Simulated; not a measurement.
**Geometry relaxation of Ti$_{6}$CO$_{13}$ (part 1 of 4)**

Ti$_{6}$CO$_{13}$ (slab, 20 atoms in the cell), computed with DFT PBE, scalar-relativistic, plane waves, PAW, no spin polarisation.

The structure derives from an entry of the Crystallography Open Database. The input holds or restrains some coordinates. Forces given for the steps count only the free coordinates.

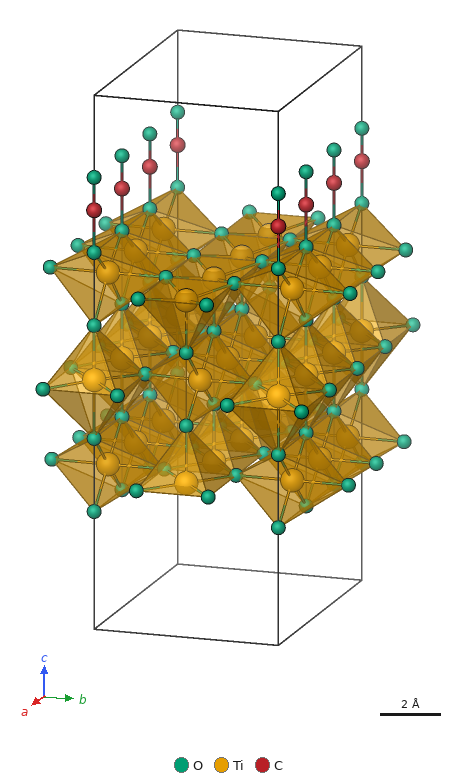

The starting structure (polyhedral view of the 3 × 1 repeat of the cell, with the vacuum cut short, seen slightly off an axis; polyhedra are completed across the faces of the cell). An atom can appear more than once, as a periodic image.

Input file
```yaml
crystal:
  lattice:
    - [2.9638820257, 0.0, 0.0]
    - [0.0, 6.5665824923, 0.0]
    - [0.0, 0.0, 29.2758653182]
  atoms:
    - { symbol: O, position: [0.0, 0.0, 0.2903415461] }
    - { symbol: Ti, position: [0.0, 0.5, 0.3340513186] }
    - { symbol: Ti, position: [0.5, 0.0, 0.3340513186] }
    - { symbol: O, position: [0.5, 0.3051282514, 0.3340513186] }
    - { symbol: O, position: [0.5, 0.6948717486, 0.3340513186] }
    - { symbol: O, position: [0.0, 0.0, 0.3777610912] }
    - { symbol: O, position: [0.0, 0.5, 0.4024916469] }
    - { symbol: Ti, position: [0.0, 0.0, 0.4477853671] }
    - { symbol: Ti, position: [0.5, 0.5, 0.4444219682] }
    - { symbol: O, position: [0.5, 0.7981521495, 0.445818007] }
    - { symbol: O, position: [0.5, 0.2018478505, 0.445818007] }
    - { symbol: O, position: [0.0, 0.5, 0.4901194049] }
    - { symbol: O, position: [0.0, 0.0, 0.5128063045] }
    - { symbol: Ti, position: [0.0, 0.5, 0.5527323568] }
    - { symbol: Ti, position: [0.5, 0.0, 0.5634514999] }
    - { symbol: O, position: [0.5, 0.3139825592, 0.5636284844] }
    - { symbol: O, position: [0.5, 0.6860174408, 0.5636284844] }
    - { symbol: O, position: [0.0, 0.0, 0.6002347265] }
    - { symbol: C, position: [0.0, 0.0, 0.6507883133] }
    - { symbol: O, position: [0.0, 0.0, 0.6900698166] }
basis:
  ecutwfc: 420
kpoints:
  mp_grid: { grid: [9, 4, 1] }
hamiltonian:
  xc: pbe
scf:
  occupations: { method: gaussian, width: 0.05 }
output:
  forces: true
  eigenvalues: true
  write_density: true
  write_potential: true
  elf: true
  volumetric_format: npy
relax:
  adjacent_minimum: "off"
  f_tol: 0.03
  max_steps: 70
  constraints: [{ sites: [0, 1, 2, 3, 4, 5, 6] }]
efield:
  axis: 3
  dipole_correction: true
```

Run on 4 threads of Intel Xeon @ 2.50GHz (Skylake/Cascade Lake), 189 GiB of memory available, shared host.

Command:
```bash
dft run input.yaml --threads 4 --pin off --max-ram 10240MiB --backend cpu --events-out ev --progress --plain --runs-dir out
```

Log
```
Engine: dft, x86_64-unknown-linux-gnu
Pseudopotentials: kind: paw
Pseudopotential: O, paw, valence charge 6, recommended cutoff 420 eV (normal), O.paw
Pseudopotential: Ti, paw, valence charge 12, recommended cutoff 420 eV (normal), Ti.paw
Pseudopotential: C, paw, valence charge 4, recommended cutoff 420 eV (normal), C.paw
Functional definition: PBE
  parameter kappa = 0.804
  parameter beta = 0.06672455060314922
  exchange = pbe_x(kappa = kappa, mu = beta*pi^2/3)
  correlation = pbe_c(beta = beta)
Crystal: 20 atoms, lattice volume = 569.784 Å³
Basis set: ecut = 420 eV, 11009 PW (Γ), exchange–correlation on 40×90×400 points (8 copies of the dense FFT grid, shifted against one another)
Bands: 97, of which v1, the nominal top of the filled ones, is band 77 counted from 1 (76 counted from 0)
Symmetry: 4 space group operations
Space group: Pmm2 (ITA 25), of the structure as read, at distance tolerance 8.3e-5 Å
k-points: 15 of 36
Non-local potential: O, projectors of the file, l = 0: 2, l = 1: 2, l = 2: 1
Non-local potential: Ti, projectors of the file, l = 0: 3, l = 1: 2, l = 2: 3, l = 3: 1
Non-local potential: C, projectors of the file, l = 0: 2, l = 1: 2, l = 2: 1
PAW form: soft (Blöchl's): semilocal exchange-correlation on the pseudo side does not see the compensation charge
PAW one-centre angular grid: O, 110 points (default); XC on 64 Gauss nodes
PAW one-centre angular grid: Ti, 590 points (default); XC on 64 Gauss nodes
PAW one-centre angular grid: C, 110 points (default); XC on 64 Gauss nodes
Initial density: superposition of atomic densities (neutral atoms: chi_scale 0, normalization atom), corrected by the library's trained network
Initial wavefunctions: pseudopotential atomic-orbital guess
Functional: x = pbe(κ = 0.804, μ = 0.2195149727645171), c = pbe(β = 0.06672455060314922)
SCF iter   1: F=—  HF=-22642.172469 eV  |F-HF|=—  |Δ(HF+E_count)|=         —  Δρ=1.03e-2  dr2=1.37e0  ethr=1.77e-3  p=0.229 e·Å  D=7.26e-2 V/Å  ΔV_dip=-2.13 eV  dr2_dipole=1.25e-2  V_vac-E_F(+/−)=3.61/5.73 eV  ⟨swp⟩=6.7  Hψ=6331  notcnv=0  defer=8
efield: sawtooth ramp at fractional position 0.9402 (placed from the atoms, in the widest stretch of the axis that holds none; the zero of the levels goes with the place), width 0.1000; the density the first Hamiltonian is built on has a dipole p = 0.229 e·Å; the dipole correction subtracts the counter field D = 7.26e-2 V/Å, which shifts the + side's vacuum level by -2.13 eV against the − side's; the planar-averaged density in the ramp window peaks in size at 5.0e-6 e/Å³
preconditioner: auto → LDOS  [metal: Δε(μ)=0.020 eV  Ē_g=9.444 eV  σ=0.050 eV  W_gap=0.22  n_scr=86 (ndim 8)  ℏωp=15.9 eV  f_vac=0.600  D(μ)=7.31/eV (n_scr^D=36)  β→1.0]
SCF iter   2: F=—  HF=-22642.318036 eV  |F-HF|=—  |Δ(HF+E_count)|=   1.46e-1  Δρ=1.55e-2  dr2=2.30e0  ethr=8.90e-4  p=0.298 e·Å  D=9.46e-2 V/Å  ΔV_dip=-2.77 eV  dr2_dipole=9.81e-2  V_vac-E_F(+/−)=3.69/6.46 eV  ⟨swp⟩=2.0  Hψ=2436  notcnv=0  defer=159
SCF iter   3: F=—  HF=-22642.084846 eV  |F-HF|=—  |Δ(HF+E_count)|=   2.33e-1  Δρ=5.03e-3  dr2=2.29e-1  ethr=8.90e-4  p=0.258 e·Å  D=8.20e-2 V/Å  ΔV_dip=-2.40 eV  dr2_dipole=1.26e-2  V_vac-E_F(+/−)=3.68/6.08 eV  ⟨swp⟩=2.0  Hψ=2319  notcnv=0  defer=155
SCF iter   4: F=—  HF=-22642.076755 eV  |F-HF|=—  |Δ(HF+E_count)|=   8.09e-3  Δρ=4.27e-3  dr2=1.82e-1  ethr=1.48e-4  p=0.245 e·Å  D=7.79e-2 V/Å  ΔV_dip=-2.28 eV  dr2_dipole=6.61e-3  V_vac-E_F(+/−)=3.69/5.97 eV  ⟨swp⟩=2.0  Hψ=2261  notcnv=0  defer=156
SCF iter   5: F=—  HF=-22642.060673 eV  |F-HF|=—  |Δ(HF+E_count)|=   1.61e-2  Δρ=1.81e-3  dr2=4.41e-2  ethr=1.18e-4  p=0.242 e·Å  D=7.69e-2 V/Å  ΔV_dip=-2.25 eV  dr2_dipole=2.10e-4  V_vac-E_F(+/−)=3.72/5.97 eV  ⟨swp⟩=2.0  Hψ=1909  notcnv=0  defer=155
SCF iter   6: F=—  HF=-22642.059725 eV  |F-HF|=—  |Δ(HF+E_count)|=   9.48e-4  Δρ=1.11e-3  dr2=1.55e-2  ethr=2.86e-5  p=0.239 e·Å  D=7.58e-2 V/Å  ΔV_dip=-2.22 eV  dr2_dipole=6.40e-4  V_vac-E_F(+/−)=3.74/5.96 eV  ⟨swp⟩=2.0  Hψ=1540  notcnv=0  defer=155
SCF iter   7: F=—  HF=-22642.058616 eV  |F-HF|=—  |Δ(HF+E_count)|=   1.11e-3  Δρ=7.28e-4  dr2=7.78e-3  ethr=1.00e-5  p=0.238 e·Å  D=7.56e-2 V/Å  ΔV_dip=-2.21 eV  dr2_dipole=9.06e-4  V_vac-E_F(+/−)=3.75/5.96 eV  ⟨swp⟩=2.0  Hψ=2048  notcnv=0  defer=155
SCF iter   8: F=—  HF=-22642.058678 eV  |F-HF|=—  |Δ(HF+E_count)|=   6.17e-5  Δρ=3.99e-4  dr2=2.29e-3  ethr=5.05e-6  p=0.239 e·Å  D=7.58e-2 V/Å  ΔV_dip=-2.22 eV  dr2_dipole=2.36e-4  V_vac-E_F(+/−)=3.74/5.96 eV  ⟨swp⟩=2.0  Hψ=1394  notcnv=0  defer=155
SCF iter   9: F=—  HF=-22642.058567 eV  |F-HF|=—  |Δ(HF+E_count)|=   1.10e-4  Δρ=1.50e-4  dr2=2.70e-4  ethr=1.49e-6  p=0.239 e·Å  D=7.59e-2 V/Å  ΔV_dip=-2.22 eV  dr2_dipole=4.28e-5  V_vac-E_F(+/−)=3.74/5.97 eV  ⟨swp⟩=1.9  Hψ=1471  notcnv=0  defer=155
SCF iter  10: F=—  HF=-22642.058611 eV  |F-HF|=—  |Δ(HF+E_count)|=   4.39e-5  Δρ=7.27e-5  dr2=3.27e-5  ethr=1.75e-7  p=0.239 e·Å  D=7.60e-2 V/Å  ΔV_dip=-2.22 eV  dr2_dipole=5.06e-6  V_vac-E_F(+/−)=3.74/5.97 eV  ⟨swp⟩=1.9  Hψ=1611  notcnv=0  defer=155
SCF iter  11: F=-22642.058662 eV  HF=-22642.058662 eV  |F-HF|=5.87e-7  |Δ(HF+E_count)|=   5.02e-5  Δρ=4.20e-5  dr2=1.32e-5  ethr=1.46e-8  p=0.240 e·Å  D=7.61e-2 V/Å  ΔV_dip=-2.23 eV  dr2_dipole=4.73e-7  V_vac-E_F(+/−)=3.74/5.97 eV  ⟨swp⟩=21.4  Hψ=14992  notcnv=0
SCF 1 converged in 11 iterations: F = -22642.058662 eV  dr2 = 1.32e-5
  greatest PAW one-centre occupation: 0.999 electrons in one spin orbital (limit 2), on the Ti atom at site 7 (counted from 0), in its partial waves of l = 0
relax step   1: F+E_penalty+E_count = -22642.05866213 eV  Δ(F+E_penalty+E_count) = +0.000e0 eV  max|allowed force component| = 6.303e0 eV/Å  Δτ_max = 0.0000 Å  (11 SCF iters, dr2 threshold 2.25e-5 eV, accepted)
Initial density: handed on by an earlier stage of this run
Initial wavefunctions: those handed on with the density
iter 1 solved again at ethr=4.53e-4 eV; its pass at ethr=3.10e-3 eV (dr2=6.98e-1 eV) is discarded
SCF iter   1: F=—  HF=-22643.050996 eV  |F-HF|=—  |Δ(HF+E_count)|=         —  Δρ=1.14e-2  dr2=7.06e-1  ethr=4.53e-4  p=0.240 e·Å  D=7.61e-2 V/Å  ΔV_dip=-2.23 eV  dr2_dipole=9.30e-2  V_vac-E_F(+/−)=3.73/5.96 eV  ⟨swp⟩=1.5  Hψ=5101  notcnv=0  defer=56
efield: sawtooth ramp at fractional position 0.9402 (handed on by an earlier solve), width 0.1000; the density the first Hamiltonian is built on has a dipole p = 0.240 e·Å; the dipole correction subtracts the counter field D = 7.61e-2 V/Å, which shifts the + side's vacuum level by -2.23 eV against the − side's; the planar-averaged density in the ramp window peaks in size at 1.5e-6 e/Å³
preconditioner: auto → LDOS  [insulator: Δε(μ)=0.073 eV  Ē_g=9.410 eV  σ=0.050 eV  W_gap=0.69  n_scr=86 (ndim 8)  ℏωp=15.9 eV  f_vac=0.597  D(μ)=6.08/eV (n_scr^D=30)  ε∞_Penn≈3.8  β→1.0]
SCF iter   2: F=—  HF=-22643.581411 eV  |F-HF|=—  |Δ(HF+E_count)|=   5.30e-1  Δρ=2.03e-2  dr2=6.86e0  ethr=4.53e-4  p=0.099 e·Å  D=3.13e-2 V/Å  ΔV_dip=-0.92 eV  dr2_dipole=1.31e0  V_vac-E_F(+/−)=4.87/5.79 eV  ⟨swp⟩=3.6  Hψ=4398  notcnv=0  defer=157  recentre
SCF iter   3: F=—  HF=-22643.046356 eV  |F-HF|=—  |Δ(HF+E_count)|=   5.35e-1  Δρ=1.24e-2  dr2=5.24e0  ethr=4.53e-4  p=0.258 e·Å  D=8.18e-2 V/Å  ΔV_dip=-2.40 eV  dr2_dipole=1.54e0  V_vac-E_F(+/−)=3.63/6.03 eV  ⟨swp⟩=3.3  Hψ=3062  notcnv=0  defer=123
SCF iter   4: F=—  HF=-22642.957479 eV  |F-HF|=—  |Δ(HF+E_count)|=   8.89e-2  Δρ=8.15e-3  dr2=2.15e0  ethr=4.53e-4  p=0.191 e·Å  D=6.07e-2 V/Å  ΔV_dip=-1.78 eV  dr2_dipole=6.99e-1  V_vac-E_F(+/−)=4.04/5.82 eV  ⟨swp⟩=2.1  Hψ=1815  notcnv=0  defer=153
SCF iter   5: F=—  HF=-22642.929052 eV  |F-HF|=—  |Δ(HF+E_count)|=   2.84e-2  Δρ=4.73e-3  dr2=6.50e-1  ethr=4.53e-4  p=0.202 e·Å  D=6.40e-2 V/Å  ΔV_dip=-1.87 eV  dr2_dipole=1.98e-1  V_vac-E_F(+/−)=3.98/5.85 eV  ⟨swp⟩=1.1  Hψ=1440  notcnv=0  defer=151
SCF iter   6: F=—  HF=-22642.919003 eV  |F-HF|=—  |Δ(HF+E_count)|=   1.00e-2  Δρ=1.55e-3  dr2=1.24e-2  ethr=4.22e-4  p=0.210 e·Å  D=6.68e-2 V/Å  ΔV_dip=-1.95 eV  dr2_dipole=1.47e-3  V_vac-E_F(+/−)=3.90/5.85 eV  ⟨swp⟩=1.3  Hψ=1289  notcnv=0  defer=151
SCF iter   7: F=—  HF=-22642.918110 eV  |F-HF|=—  |Δ(HF+E_count)|=   8.93e-4  Δρ=1.25e-3  dr2=1.01e-2  ethr=8.06e-6  p=0.217 e·Å  D=6.88e-2 V/Å  ΔV_dip=-2.02 eV  dr2_dipole=1.02e-4  V_vac-E_F(+/−)=3.87/5.89 eV  ⟨swp⟩=2.4  Hψ=2194  notcnv=0  defer=162
SCF iter   8: F=—  HF=-22642.917248 eV  |F-HF|=—  |Δ(HF+E_count)|=   8.62e-4  Δρ=5.70e-4  dr2=8.31e-3  ethr=6.53e-6  p=0.215 e·Å  D=6.84e-2 V/Å  ΔV_dip=-2.00 eV  dr2_dipole=2.28e-3  V_vac-E_F(+/−)=3.86/5.87 eV  ⟨swp⟩=2.0  Hψ=1963  notcnv=0  defer=156
SCF iter   9: F=—  HF=-22642.917197 eV  |F-HF|=—  |Δ(HF+E_count)|=   5.08e-5  Δρ=3.52e-4  dr2=3.01e-3  ethr=5.40e-6  p=0.216 e·Å  D=6.87e-2 V/Å  ΔV_dip=-2.01 eV  dr2_dipole=8.50e-4  V_vac-E_F(+/−)=3.85/5.86 eV  ⟨swp⟩=1.0  Hψ=1343  notcnv=0  defer=155
SCF iter  10: F=—  HF=-22642.917236 eV  |F-HF|=—  |Δ(HF+E_count)|=   3.91e-5  Δρ=1.73e-4  dr2=2.99e-4  ethr=1.96e-6  p=0.217 e·Å  D=6.91e-2 V/Å  ΔV_dip=-2.02 eV  dr2_dipole=3.61e-5  V_vac-E_F(+/−)=3.84/5.87 eV  ⟨swp⟩=1.2  Hψ=1293  notcnv=0  defer=155
SCF iter  11: F=—  HF=-22642.917284 eV  |F-HF|=—  |Δ(HF+E_count)|=   4.79e-5  Δρ=9.77e-5  dr2=1.22e-4  ethr=1.94e-7  p=0.218 e·Å  D=6.93e-2 V/Å  ΔV_dip=-2.03 eV  dr2_dipole=2.00e-5  V_vac-E_F(+/−)=3.84/5.86 eV  ⟨swp⟩=2.0  Hψ=1924  notcnv=0  defer=155
SCF iter  12: F=-22642.917250 eV  HF=-22642.917297 eV  |F-HF|=4.74e-5  |Δ(HF+E_count)|=   1.33e-5  Δρ=6.47e-5  dr2=5.92e-5  ethr=6.49e-8  p=0.218 e·Å  D=6.94e-2 V/Å  ΔV_dip=-2.03 eV  dr2_dipole=1.17e-5  V_vac-E_F(+/−)=3.83/5.86 eV  ⟨swp⟩=19.7  Hψ=13701  notcnv=0
SCF 2 converged in 12 iterations: F = -22642.917250 eV  dr2 = 5.92e-5
relax step   2: F+E_penalty+E_count = -22642.91724989 eV  Δ(F+E_penalty+E_count) = -8.586e-1 eV  max|allowed force component| = 3.794e0 eV/Å  Δτ_max = 0.1163 Å  (12 SCF iters, dr2 threshold 1.00e-4 eV, accepted)
[... from here on the SCF iterations and repeated set-up lines of each step are left out, up to the last step ...]
SCF 3 converged in 14 iterations: F = -22643.280445 eV  dr2 = 6.67e-5
relax step   3: F+E_penalty+E_count = -22643.28044501 eV  Δ(F+E_penalty+E_count) = -3.632e-1 eV  max|allowed force component| = 2.309e0 eV/Å  Δτ_max = 0.1947 Å  (14 SCF iters, dr2 threshold 1.00e-4 eV, accepted)
SCF 4 converged in 14 iterations: F = -22643.763186 eV  dr2 = 1.56e-5
relax step   4: F+E_penalty+E_count = -22643.76318638 eV  Δ(F+E_penalty+E_count) = -4.827e-1 eV  max|allowed force component| = 3.701e0 eV/Å  Δτ_max = 0.2000 Å  (14 SCF iters, dr2 threshold 1.00e-4 eV, accepted)
SCF 5 converged in 15 iterations: F = -22644.448236 eV  dr2 = 2.72e-5
relax step   5: F+E_penalty+E_count = -22644.44823621 eV  Δ(F+E_penalty+E_count) = -6.850e-1 eV  max|allowed force component| = 3.422e0 eV/Å  Δτ_max = 0.1950 Å  (15 SCF iters, dr2 threshold 1.00e-4 eV, accepted)
SCF 6 converged in 8 iterations: F = -22645.398139 eV  dr2 = 2.62e-5
relax step   6: F+E_penalty+E_count = -22645.39813892 eV  Δ(F+E_penalty+E_count) = -9.499e-1 eV  max|allowed force component| = 2.293e0 eV/Å  Δτ_max = 0.2000 Å  (8 SCF iters, dr2 threshold 1.00e-4 eV, accepted)
SCF 7 converged in 7 iterations: F = -22645.693850 eV  dr2 = 6.68e-5
relax step   7: F+E_penalty+E_count = -22645.69385017 eV  Δ(F+E_penalty+E_count) = -2.957e-1 eV  max|allowed force component| = 1.032e0 eV/Å  Δτ_max = 0.2000 Å  (7 SCF iters, dr2 threshold 1.00e-4 eV, accepted)
SCF 8 converged in 7 iterations: F = -22645.797359 eV  dr2 = 5.22e-5
relax step   8: F+E_penalty+E_count = -22645.79735921 eV  Δ(F+E_penalty+E_count) = -1.035e-1 eV  max|allowed force component| = 2.097e0 eV/Å  Δτ_max = 0.1981 Å  (7 SCF iters, dr2 threshold 1.00e-4 eV, accepted)
SCF 9 converged in 8 iterations: F = -22645.888781 eV  dr2 = 3.59e-6
relax step   9: F+E_penalty+E_count = -22645.88878096 eV  Δ(F+E_penalty+E_count) = -9.142e-2 eV  max|allowed force component| = 6.769e-1 eV/Å  Δτ_max = 0.2000 Å  (8 SCF iters, dr2 threshold 1.00e-4 eV, accepted)
SCF 10 converged in 8 iterations: F = -22645.930111 eV  dr2 = 3.13e-6
relax step  10: F+E_penalty+E_count = -22645.93011112 eV  Δ(F+E_penalty+E_count) = -4.133e-2 eV  max|allowed force component| = 4.780e-1 eV/Å  Δτ_max = 0.1914 Å  (8 SCF iters, dr2 threshold 4.77e-5 eV, accepted)
SCF 11 converged in 8 iterations: F = -22645.958816 eV  dr2 = 2.53e-6
relax step  11: F+E_penalty+E_count = -22645.95881595 eV  Δ(F+E_penalty+E_count) = -2.870e-2 eV  max|allowed force component| = 1.579e-1 eV/Å  Δτ_max = 0.1850 Å  (8 SCF iters, dr2 threshold 2.38e-5 eV, accepted)
SCF 12 converged in 9 iterations: F = -22645.972132 eV  dr2 = 1.44e-6
relax step  12: F+E_penalty+E_count = -22645.97213239 eV  Δ(F+E_penalty+E_count) = -1.332e-2 eV  max|allowed force component| = 9.527e-2 eV/Å  Δτ_max = 0.1952 Å  (9 SCF iters, dr2 threshold 2.72e-6 eV, accepted)
SCF 13 converged in 8 iterations: F = -22645.970812 eV  dr2 = 4.41e-7
relax step  13: F+E_penalty+E_count = -22645.97081154 eV  Δ(F+E_penalty+E_count) = +1.321e-3 eV  max|allowed force component| = 2.876e-1 eV/Å  Δτ_max = 0.0517 Å  (8 SCF iters, dr2 threshold 9.91e-7 eV, rejected (line search))
SCF 14 converged in 10 iterations: F = -22645.973722 eV  dr2 = 1.98e-8
relax step  14: F+E_penalty+E_count = -22645.97372166 eV  Δ(F+E_penalty+E_count) = -1.589e-3 eV  max|allowed force component| = 4.356e-2 eV/Å  Δτ_max = 0.0255 Å  (10 SCF iters, accepted)
SCF 15 converged in 11 iterations: F = -22645.977227 eV  dr2 = 7.46e-9
relax step  15: F+E_penalty+E_count = -22645.97722742 eV  Δ(F+E_penalty+E_count) = -3.506e-3 eV  max|allowed force component| = 1.812e-2 eV/Å  Δτ_max = 0.0987 Å  (11 SCF iters, accepted)
SCF 16 converged in 11 iterations: F = -22645.980835 eV  dr2 = 3.23e-8
relax step  16: F+E_penalty+E_count = -22645.98083538 eV  Δ(F+E_penalty+E_count) = -3.608e-3 eV  max|allowed force component| = 2.210e-2 eV/Å  Δτ_max = 0.1464 Å  (11 SCF iters, accepted)
SCF 17 converged in 13 iterations: F = -22645.983714 eV  dr2 = 1.85e-9
relax step  17: F+E_penalty+E_count = -22645.98371358 eV  Δ(F+E_penalty+E_count) = -2.878e-3 eV  max|allowed force component| = 2.212e-2 eV/Å  Δτ_max = 0.1950 Å  (13 SCF iters, accepted)
```
